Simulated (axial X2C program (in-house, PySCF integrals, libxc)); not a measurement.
**MnH: bond curves with and without spin–orbit coupling**

What are the state, bond length, wavenumber and bond energy of MnH, and what does spin–orbit coupling change?

Program: an in-house X2C program for linear molecules on PySCF integrals. Level of theory: all-electron X2C, Mn dyall-cv3z, H dyall-v3z. These are calculated values, not measurements.

**Measured values to compare with.**

Huber and Herzberg, Constants of Diatomic Molecules, 1979 reports, for the gas: bond length Re 1.7311 Å; harmonic wavenumber ωe 1548 cm⁻¹.

The results are compared with them further down.

**1. The job**

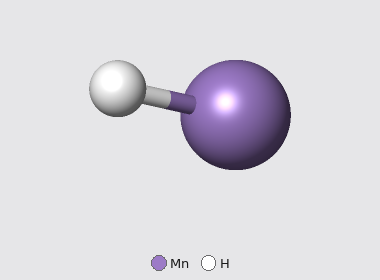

The two atoms at 1.510 Å (manganese light purple, hydrogen white).

task.json reads:

```json
{"zs": [25, 1], "q": 0, "bas": ["dyall-cv3z", "dyall-v3z"], "levels": ["PBE0", "HF", "B3LYP"], "cc": true, "r0": 1.51, "thr": -2.0, "nmax": 90, "npts": 10, "nst": 2, "ntry": 6}
```

Keys: zs atomic numbers; q charge; bas basis sets; levels methods (HF also brings MP2); cc coupled cluster on or off; r0 starting distance in Å; thr threshold in hartree for freezing inner shells (an s shell follows its p shell); nmax most natural virtual spinors; npts points asked for on the curve; nst determinants followed; ntry starts of the search.

Command:

```
$ python so2c.py task.json out
```

Spin-free means the one-electron spin-free X2C Hamiltonian; two-component (2c) means X2C with spin–orbit coupling and atomic mean-field two-electron Coulomb and Gaunt terms. Basis: Mn dyall-cv3z contracted to [9s10p6d3f2g], H dyall-v3z contracted to [6s2p1d]; Gaussian nuclei, density fitting. Masses: Mn 54.938 u, H 1.008 u.

Notation: σ, π±, δ± give the projection m of an orbital's angular momentum (0, ±1, ±2), α and β its spin, Λ and M_S the sums; ω is the projection of a spinor's total angular momentum and Ω the sum. Logs are in hartree.

The results follow Hamiltonian by Hamiltonian and level by level.

**2. Search for the lowest determinant**

PBE0 moves the distance from 1.510 Å to 1.723 Å and compares determinants there.

Spin-free determinants:

```json
{"ΔE (eV)": "0.00", "state": "M_S = 3, Λ = 0", "open shells": "beyond closed shells: 2 × σα, π+α, π-α, δ+α, δ-α"}
{"ΔE (eV)": "0.29", "state": "M_S = 2, Λ = 0", "open shells": "beyond closed shells: π+α, π-α, δ+α, δ-α"}
{"ΔE (eV)": "1.35", "state": "M_S = 2, Λ = 1", "open shells": "beyond closed shells: σα, π+α, π+β, π-α, δ+α, δ-α"}
{"ΔE (eV)": "1.63", "state": "M_S = 2, Λ = 2", "open shells": "beyond closed shells: σα, π+α, π-α, δ+α, δ+β, δ-α"}
{"ΔE (eV)": "2.18", "state": "M_S = 3, Λ = 1", "open shells": "beyond closed shells: σα, 2 × π+α, π-α, δ+α, δ-α"}
{"ΔE (eV)": "4.47", "state": "M_S = 3, Λ = 1", "open shells": "beyond closed shells: 3 × σα, π+α, π+β, π-α, δ+α, δ-α"}
{"ΔE (eV)": "4.80", "state": "M_S = 3, Λ = 2", "open shells": "beyond closed shells: 3 × σα, π+α, π-α, δ+α, δ+β, δ-α"}
```

Two-component determinants:

| ΔE (eV) | state | open shells |
| --- | --- | --- |
| 0.00 | Ω = 3 | excess of +ω over −ω: ω = 1/2, ω = 5/2 |
| 0.29 | Ω = 2 | excess of +ω over −ω: ω = -1/2, ω = 5/2 |
| 1.36 | Ω = 1 | excess of +ω over −ω: ω = -3/2, ω = 5/2 |
| 1.59 | Ω = 4 | excess of +ω over −ω: ω = 3/2, ω = 5/2 |
| 3.55 | Ω = 2 | excess of +ω over −ω: ω = 1/2, ω = 3/2 |
| 3.86 | Ω = 1 | excess of +ω over −ω: ω = -1/2, ω = 3/2 |
| 4.06 | Ω = 1 | excess of +ω over −ω: 2 × ω = 1/2 |

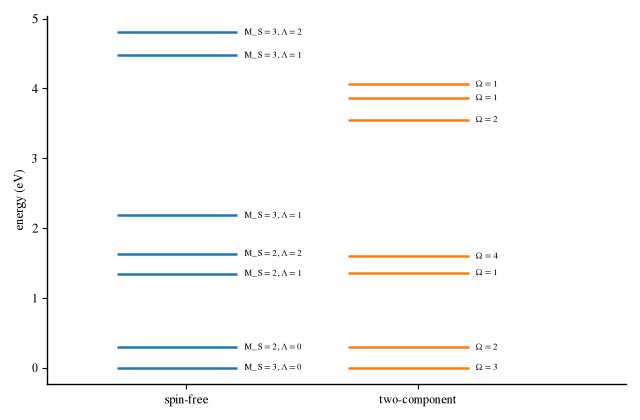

The determinants found, each set from its own lowest.

**3. PBE0, spin-free**

State followed: M_S = 3, Λ = 0 (beyond closed shells: 2 × σα, π+α, π-α, δ+α, δ-α). The scan is laid around 1.723 Å, a first estimate of the minimum, and this SCF restarts from the orbitals of the search.

Output at 1.723 Å:

```text
spin-free X2C-1e  PBE0
basis functions 125  fitting functions 693  grid points 5069
iter        total energy     max residual
   1      -1158.927315879     1.88e-05
   2      -1158.927315882     8.72e-06
   3      -1158.927315882     3.86e-06
converged
one-electron -1610.76476652  Coulomb 496.93442982  exact exchange -12.94684607  xc functional -39.82827025  nuclear repulsion 7.67813713
```

Along the bond, energies from the lowest point:

```tsv
R (Å)	E (eV)	μ (D)	HOMO (eV)	LUMO (eV)	iterations
1.499	0.2930	-0.35	-4.57	-2.08	9
1.568	0.1270	-0.59	-4.67	-2.07	9
1.620	0.0521	-0.78	-4.74	-2.07	9
1.671	0.0118	-0.96	-4.81	-2.08	9
1.723	0.0000	-1.15	-4.87	-2.10	3
1.783	0.0156	-1.36	-4.94	-2.12	9
1.844	0.0564	-1.57	-5.01	-2.15	9
1.921	0.1371	-1.84	-5.09	-2.20	10
2.016	0.2664	-2.17	-5.18	-2.26	10
2.154	0.4897	-2.61	-5.32	-2.37	10
```

Dipoles are positive if H is the positive end.

Outer orbitals at the reference distance:

| symmetry | occupied | ε (eV) | atomic character |
| --- | --- | --- | --- |
| σα | yes | -10.92 | 86% Mn d, 11% H s |
| δ+α | yes | -10.80 | 100% Mn d |
| δ-α | yes | -10.80 | 100% Mn d |
| π-α | yes | -10.59 | 99% Mn d |
| π+α | yes | -10.59 | 99% Mn d |
| σα | yes | -8.15 | 49% Mn s, 38% H s, 10% Mn d |
| σβ | yes | -7.88 | 57% H s, 21% Mn s, 12% Mn d |
| σα | yes | -4.87 | 52% Mn p, 29% Mn s, 16% H s |
| σβ | no | -2.10 | 54% Mn s, 35% Mn d, 7% Mn p |
| π+α | no | -1.27 | 98% Mn p |
| π-α | no | -1.27 | 98% Mn p |
| δ-β | no | -1.21 | 100% Mn d |

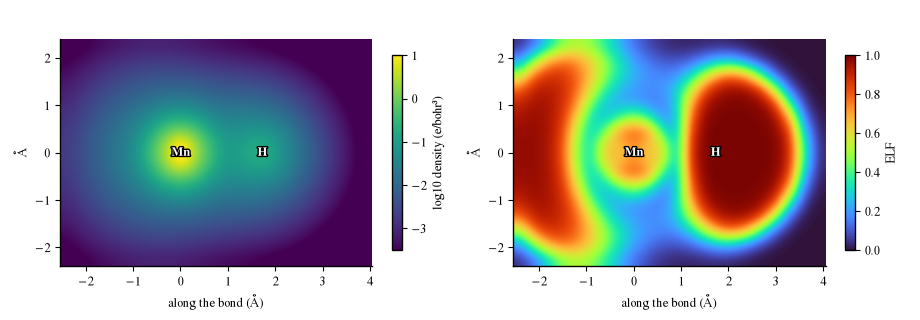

PBE0 fields in a plane through the axis, from a grid of 0.3 Å; Mn lies at z = 0 and H at z = 1.723 Å; the ELF is damped to zero where the density is low.

Re = 1.721 Å, ωe = 1556 cm⁻¹, ωexe = 25.8 cm⁻¹, Be = 5.748 cm⁻¹, De = 1.84 eV, μ = -1.14 D.

**4. HF, spin-free**

The SCF at the reference distance of 1.723 Å:

```text
spin-free X2C-1e  HF
basis functions 125  fitting functions 693  grid points 5069
iter        total energy     max residual
   1      -1157.939583838     1.12e-01
   2      -1157.958415364     1.85e-02
   3      -1157.960761796     8.49e-03
   4      -1157.961367897     1.87e-03
   5      -1157.961417717     7.68e-04
   6      -1157.961430957     4.38e-04
   7      -1157.961434363     2.11e-04
   8      -1157.961435185     1.11e-04
   9      -1157.961435526     3.84e-05
  10      -1157.961435572     1.41e-05
  11      -1157.961435578     4.33e-06
  12      -1157.961435578     5.16e-07
converged
one-electron -1610.78477302  Coulomb 497.03401704  exact exchange -51.88881673  xc functional 0.00000000  nuclear repulsion 7.67813713
```

Re = 1.778 Å, ωe = 1551 cm⁻¹, ωexe = 21.9 cm⁻¹, Be = 5.389 cm⁻¹, De = 1.49 eV, μ = -1.55 D.

**5. B3LYP, spin-free**

Output at 1.723 Å:

```text
spin-free X2C-1e  B3LYP
basis functions 125  fitting functions 693  grid points 5069
iter        total energy     max residual
   1      -1159.170044759     2.16e-02
   2      -1159.171181090     1.32e-03
   3      -1159.171228895     8.12e-04
   4      -1159.171236374     3.86e-04
   5      -1159.171238148     2.83e-04
   6      -1159.171239159     8.95e-05
   7      -1159.171239228     2.23e-05
   8      -1159.171239233     2.77e-06
   9      -1159.171239233     8.23e-07
converged
one-electron -1610.80400368  Coulomb 496.96889186  exact exchange -10.35492911  xc functional -42.65933543  nuclear repulsion 7.67813713
```

Re = 1.730 Å, ωe = 1512 cm⁻¹, ωexe = 29.6 cm⁻¹, Be = 5.694 cm⁻¹, De = 1.65 eV, μ = -1.16 D.

**6. Correlated methods, spin-free**

Correlated methods: 8 electrons correlated (frozen shells, counted by type: Mn 3 s, 2 p; H none), 194 virtual spinors in MP2, 82 natural virtuals in coupled cluster.

Output of the correlated part at 1.723 Å:

```text
correlated 8  virtual 194  natural virtual 82  E(MP2) -0.129968963  MP2 remainder -0.003013447
iter   CCSD correlation   residual
   1     -0.136953985   7.58e-02
   2     -0.141349165   3.15e-02
   3     -0.141735983   1.06e-02
   4     -0.141913183   4.92e-03
   5     -0.141936223   1.23e-03
   6     -0.141933214   3.18e-04
   7     -0.141934352   8.47e-05
   8     -0.141934132   3.11e-05
   9     -0.141934118   1.13e-05
(T) -0.002874414  T1 0.0257  D1 0.0542  max T2 0.052
```

T1 in the output is the amplitude norm over the root of the electron number; divide by √2 for the Lee–Taylor value.

MP2: Re = 1.730 Å, ωe = 1606 cm⁻¹, Be = 5.694 cm⁻¹, De = 1.66 eV.

CCSD: Re = 1.740 Å, ωe = 1561 cm⁻¹, ωexe = 26.7 cm⁻¹, Be = 5.628 cm⁻¹, De = 1.68 eV. T1 at Re = 0.018 (Lee–Taylor, the printed value over √2).

CCSD(T): Re = 1.738 Å, ωe = 1559 cm⁻¹, ωexe = 27.3 cm⁻¹, Be = 5.638 cm⁻¹, De = 1.66 eV. T1 at Re = 0.018 (Lee–Taylor, the printed value over √2).

**7. A higher determinant, spin-free**

State: M_S = 2, Λ = 0 (beyond closed shells: π+α, π-α, δ+α, δ-α).

Output at the reference distance:

```text
spin-free X2C-1e  PBE0
basis functions 125  fitting functions 693  grid points 5069
iter        total energy     max residual
   1      -1158.916634208     1.81e-05
   2      -1158.916634209     2.75e-05
   3      -1158.916634213     4.74e-06
   4      -1158.916634214     3.71e-06
converged
one-electron -1611.27374517  Coulomb 497.41040996  exact exchange -12.92872165  xc functional -39.80271448  nuclear repulsion 7.67813713
```

```tsv
R (Å)	E above the lowest PBE0 point (eV)
1.499	0.342
1.568	0.269
1.620	0.252
1.671	0.261
1.723	0.291
1.783	0.346
1.844	0.419
1.921	0.531
2.016	0.684
```

Re = 1.626 Å, ωe = 1609 cm⁻¹, ωexe = 29.6 cm⁻¹, Be = 6.443 cm⁻¹, μ = -1.17 D. ⟨S²⟩ = 6.62 against 6.00 for a pure state, so this determinant mixes spins. Te = 0.25 eV.

**8. The spin-free curves together**

Energy (eV) of the followed determinant, spin-free, from each level's lowest point:

```tsv
R (Å)	PBE0	HF	MP2	CCSD	CCSD(T)	B3LYP
1.499	0.293	0.485	0.337	n/a	n/a	0.304
1.568	0.127	0.251	0.151	0.163	0.159	0.135
1.620	0.052	0.133	0.065	0.074	0.072	0.058
1.671	0.012	0.056	0.017	0.021	0.020	0.015
1.723	0.000	0.014	0.000	0.000	0.000	0.000
1.783	0.016	0.000	0.012	0.007	0.007	0.011
1.844	0.056	0.017	0.053	0.041	0.042	0.046
1.921	0.137	0.076	0.136	0.115	0.117	0.119
2.016	0.266	0.188	0.273	n/a	n/a	0.235
2.154	0.490	0.404	0.515	n/a	n/a	0.435
```

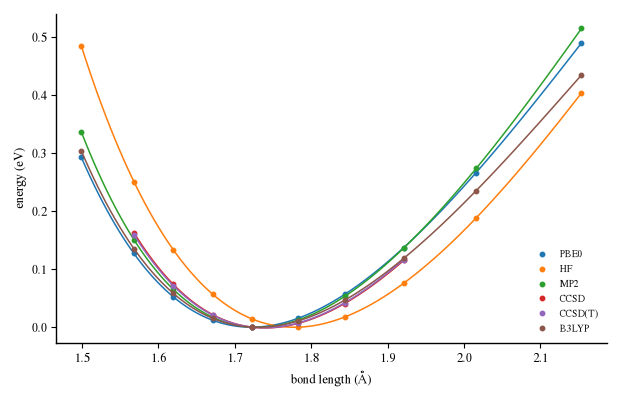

Curves of the followed state, spin-free, each from its own lowest point.

**9. PBE0, 2c**

State followed: Ω = 3 (excess of +ω over −ω: ω = 1/2, ω = 5/2). The scan is laid around 1.723 Å, a first estimate of the minimum, and this SCF restarts from the orbitals of the search.

Output at 1.723 Å:

```text
two-component X2C + atomic mean field  PBE0
basis functions 125  fitting functions 693  grid points 5069
iter        total energy     max residual
   1      -1158.635624708     1.23e-05
   2      -1158.635624714     8.48e-06
   3      -1158.635624715     6.82e-06
converged
one-electron -1610.04173130  Coulomb 496.79106184  exact exchange -12.94347429  xc functional -39.81786603  nuclear repulsion 7.67813713  atomic mean-field constant -0.30175206
```

Along the bond, energies from the lowest point:

```tsv
R (Å)	E (eV)	μ (D)	HOMO (eV)	LUMO (eV)	iterations
1.499	0.2937	-0.35	-4.57	-2.08	9
1.568	0.1275	-0.59	-4.67	-2.07	9
1.620	0.0524	-0.78	-4.74	-2.08	9
1.671	0.0119	-0.96	-4.80	-2.08	9
1.723	0.0000	-1.15	-4.87	-2.10	3
1.783	0.0154	-1.36	-4.94	-2.12	9
1.844	0.0561	-1.57	-5.01	-2.15	9
1.921	0.1366	-1.84	-5.09	-2.20	10
2.016	0.2657	-2.17	-5.18	-2.27	10
2.154	0.4887	-2.61	-5.32	-2.37	10
```

Dipoles are positive if H is the positive end.

Outer spinors at the reference distance:

```
   ω  occupied  ε (eV)             atomic character  λ mixture
 1/2       yes  -10.92            87% Mn d, 11% H s     100% σ
-3/2       yes  -10.85                    100% Mn d     100% δ
 5/2       yes  -10.76                    100% Mn d     100% δ
-1/2       yes  -10.62                     99% Mn d     100% π
 3/2       yes  -10.58                     99% Mn d     100% π
 1/2       yes   -8.15  49% Mn s, 38% H s, 10% Mn d     100% σ
-1/2       yes   -7.88  57% H s, 21% Mn s, 12% Mn d     100% σ
 1/2       yes   -4.87  52% Mn p, 29% Mn s, 16% H s     100% σ
-1/2        no   -2.10  54% Mn s, 35% Mn d, 7% Mn p     100% σ
-1/2        no   -1.29                     98% Mn p     100% π
 3/2        no   -1.26                     98% Mn p     100% π
 3/2        no   -1.25                    100% Mn d     100% δ
```

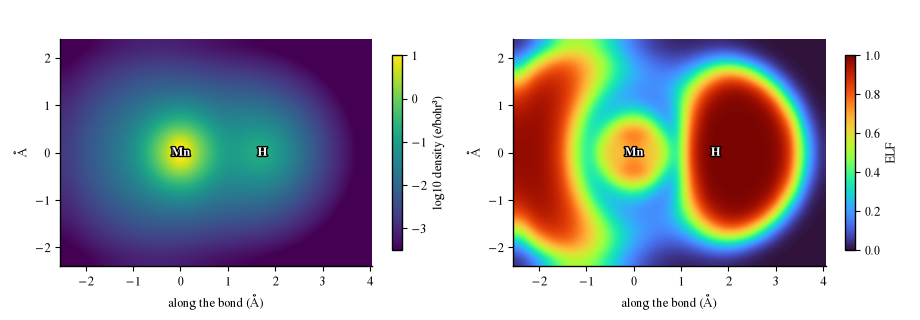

PBE0 fields in a plane through the axis, from a grid of 0.3 Å; Mn lies at z = 0 and H at z = 1.723 Å; the ELF is damped to zero where the density is low.

Re = 1.722 Å, ωe = 1555 cm⁻¹, ωexe = 25.8 cm⁻¹, Be = 5.746 cm⁻¹, De = 1.84 eV, μ = -1.14 D.

**10. HF, 2c**

Output at 1.723 Å:

```text
two-component X2C + atomic mean field  HF
basis functions 125  fitting functions 693  grid points 5069
iter        total energy     max residual
   1      -1157.648181561     1.12e-01
   2      -1157.667025104     1.85e-02
   3      -1157.669377709     8.51e-03
   4      -1157.669986436     1.88e-03
   5      -1157.670036566     7.70e-04
   6      -1157.670050126     4.39e-04
   7      -1157.670053614     2.11e-04
   8      -1157.670054471     1.10e-04
   9      -1157.670054836     3.70e-05
  10      -1157.670054892     2.06e-05
  11      -1157.670054900     1.39e-05
  12      -1157.670054902     9.02e-06
  13      -1157.670054903     5.09e-06
  14      -1157.670054904     1.16e-06
converged
one-electron -1610.05999681  Coulomb 496.88891153  exact exchange -51.87535469  xc functional 0.00000000  nuclear repulsion 7.67813713  atomic mean-field constant -0.30175206
```

Re = 1.778 Å, ωe = 1550 cm⁻¹, ωexe = 21.9 cm⁻¹, Be = 5.387 cm⁻¹, De = 1.49 eV, μ = -1.55 D.

**11. B3LYP, 2c**

The SCF at the reference distance of 1.723 Å:

```text
two-component X2C + atomic mean field  B3LYP
basis functions 125  fitting functions 693  grid points 5069
iter        total energy     max residual
   1      -1158.878215200     2.17e-02
   2      -1158.879352806     1.32e-03
   3      -1158.879401103     8.13e-04
   4      -1158.879408774     3.85e-04
   5      -1158.879410629     2.87e-04
   6      -1158.879411750     8.71e-05
   7      -1158.879411844     2.20e-05
   8      -1158.879411864     1.08e-05
   9      -1158.879411871     6.76e-06
  10      -1158.879411874     2.38e-06
  11      -1158.879411875     3.33e-07
converged
one-electron -1610.08127620  Coulomb 496.82578904  exact exchange -10.35221865  xc functional -42.64809112  nuclear repulsion 7.67813713  atomic mean-field constant -0.30175206
```

Re = 1.730 Å, ωe = 1511 cm⁻¹, ωexe = 29.6 cm⁻¹, Be = 5.692 cm⁻¹, De = 1.65 eV, μ = -1.17 D.

**12. Correlated methods, 2c**

Correlated methods: 8 electrons correlated (frozen shells, counted by type: Mn 3 s, 2 p; H none), 194 virtual spinors in MP2, 82 natural virtuals in coupled cluster.

Output of the correlated part at 1.723 Å:

```text
correlated 8  virtual 194  natural virtual 82  E(MP2) -0.129920564  MP2 remainder -0.003014495
iter   CCSD correlation   residual
   1     -0.136908534   7.58e-02
   2     -0.141302885   3.15e-02
   3     -0.141689222   1.06e-02
   4     -0.141866382   4.92e-03
   5     -0.141889401   1.23e-03
   6     -0.141886409   3.18e-04
   7     -0.141887548   8.45e-05
   8     -0.141887329   3.10e-05
   9     -0.141887315   1.13e-05
(T) -0.002871043  T1 0.0257  D1 0.0542  max T2 0.051
```

MP2: Re = 1.730 Å, ωe = 1605 cm⁻¹, Be = 5.691 cm⁻¹, De = 1.66 eV.

CCSD: Re = 1.740 Å, ωe = 1560 cm⁻¹, ωexe = 26.7 cm⁻¹, Be = 5.625 cm⁻¹, De = 1.68 eV. T1 at Re = 0.018 (Lee–Taylor, the printed value over √2).

CCSD(T): Re = 1.739 Å, ωe = 1558 cm⁻¹, ωexe = 27.3 cm⁻¹, Be = 5.636 cm⁻¹, De = 1.66 eV. T1 at Re = 0.018 (Lee–Taylor, the printed value over √2).

**13. A higher determinant, 2c**

State: Ω = 2 (excess of +ω over −ω: ω = -1/2, ω = 5/2).

Output at the reference distance:

```text
two-component X2C + atomic mean field  PBE0
basis functions 125  fitting functions 693  grid points 5069
iter        total energy     max residual
   1      -1158.625006234     1.22e-05
   2      -1158.625006235     2.08e-05
   3      -1158.625006237     4.03e-06
converged
one-electron -1610.55499090  Coulomb 497.27133252  exact exchange -12.92533942  xc functional -39.79239350  nuclear repulsion 7.67813713  atomic mean-field constant -0.30175206
```

```tsv
R (Å)	E above the lowest PBE0 point (eV)
1.499	0.341
1.568	0.267
1.620	0.250
1.671	0.259
1.723	0.289
1.783	0.345
1.844	0.418
1.921	0.529
2.016	0.682
```

Re = 1.626 Å, ωe = 1609 cm⁻¹, ωexe = 29.6 cm⁻¹, Be = 6.442 cm⁻¹, μ = -1.17 D. Te = 0.25 eV.

**14. The 2c curves together**

Energy (eV) of the followed determinant, 2c, from each level's lowest point:

```tsv
R (Å)	PBE0	HF	MP2	CCSD	CCSD(T)	B3LYP
1.499	0.294	0.486	0.338	n/a	n/a	0.304
1.568	0.127	0.252	0.151	0.164	0.160	0.136
1.620	0.052	0.134	0.066	0.074	0.072	0.058
1.671	0.012	0.057	0.017	0.022	0.021	0.015
1.723	0.000	0.014	0.000	0.000	0.000	0.000
1.783	0.015	0.000	0.012	0.006	0.007	0.011
1.844	0.056	0.017	0.052	0.040	0.042	0.046
1.921	0.137	0.075	0.136	0.114	0.116	0.118
2.016	0.266	0.188	0.272	n/a	n/a	0.235
2.154	0.489	0.403	0.513	n/a	n/a	0.434
```

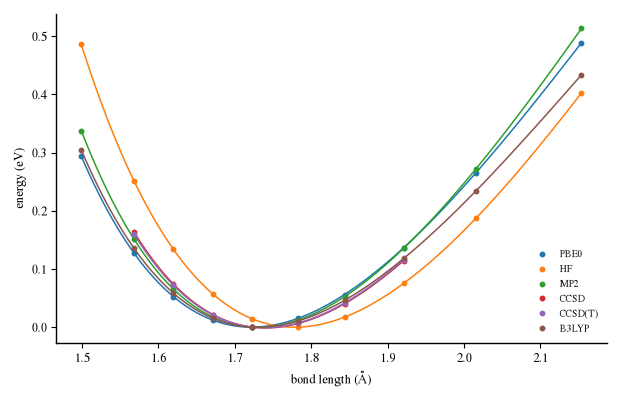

Curves of the followed state, 2c, each from its own lowest point.

The whole job took 2.9 min on 1 thread, shared host.

**15. What came out**

Lowest determinant that the search found at its distance, spin-free: M_S = 3, Λ = 0 (beyond closed shells: 2 × σα, π+α, π-α, δ+α, δ-α).

Lowest determinant that the search found at its distance, 2c: Ω = 3 (excess of +ω over −ω: ω = 1/2, ω = 5/2).

```csv
Hamiltonian,level,Re (Å),ωe (cm⁻¹),De (eV),μ (D)
spin-free,PBE0,1.721,1556,1.84,-1.14
spin-free,HF,1.778,1551,1.49,-1.55
spin-free,MP2,1.730,1606,1.66,n/a
spin-free,CCSD,1.740,1561,1.68,n/a
spin-free,CCSD(T),1.738,1559,1.66,n/a
spin-free,B3LYP,1.730,1512,1.65,-1.16
2c,PBE0,1.722,1555,1.84,-1.14
2c,HF,1.778,1550,1.49,-1.55
2c,MP2,1.730,1605,1.66,n/a
2c,CCSD,1.740,1560,1.68,n/a
2c,CCSD(T),1.739,1558,1.66,n/a
2c,B3LYP,1.730,1511,1.65,-1.17
```

Dipoles are positive if H is the positive end.

Measured (Huber and Herzberg, Constants of Diatomic Molecules, 1979): Re = 1.7311 Å, ωe = 1548.0 cm⁻¹.

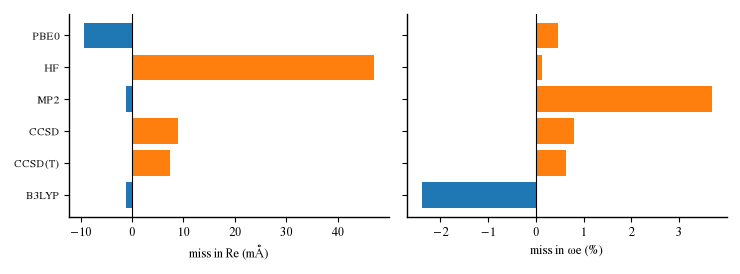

Differences in bond length and wavenumber from the measured constants (2c results).

Time per point (s) on 1 thread, shared host (2c runs; CCSD comes with the CCSD(T) run); the times are rough: PBE0 0.59, HF 0.28, MP2 0.42, CCSD(T) 4.8, B3LYP 0.59.

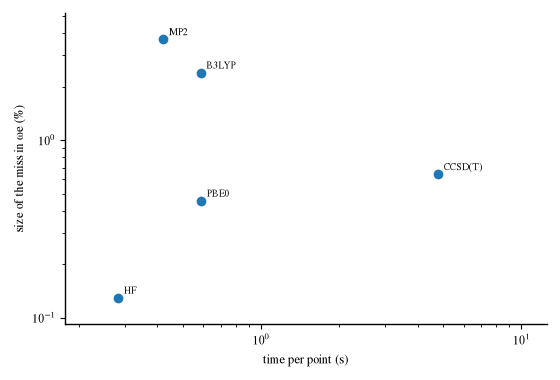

Miss in the wavenumber against time per point.

Cheap and still within 10 mÅ and 2.5 % of the measured constants: B3LYP (0.59 s), PBE0 (0.59 s), against 4.8 s for the dearest run.

In words: Against the measured constants, the bond length is nearest at MP2 and B3LYP (-1 mÅ) and farthest at HF (+47 mÅ); the wavenumber is nearest at HF (+0.1 %) and farthest at MP2 (+3.7 %). At CCSD(T), going from spin-free to two-component changes Re by 0 mÅ, ωe by -0.1 %; the spin-free picture holds up (part of it comes from the scalar share of the two-electron terms). De moves by 0.00 eV; both De rest on single-determinant atoms, which can miss part of an open shell's spin–orbit lowering.

De refers to Mn + H, each in the lowest determinant found, which need not be this curve's own limit. The state is a single determinant with fixed occupations, the lowest that a limited PBE0 search found. Dissociation energies refer to the lowest single-determinant-based atoms at the same level and basis. Density functionals use the spin component along the axis (collinear). CCSD and (T) use frozen natural virtuals with an MP2 correction for the truncation. With several unpaired electrons one determinant need not be a pure state.
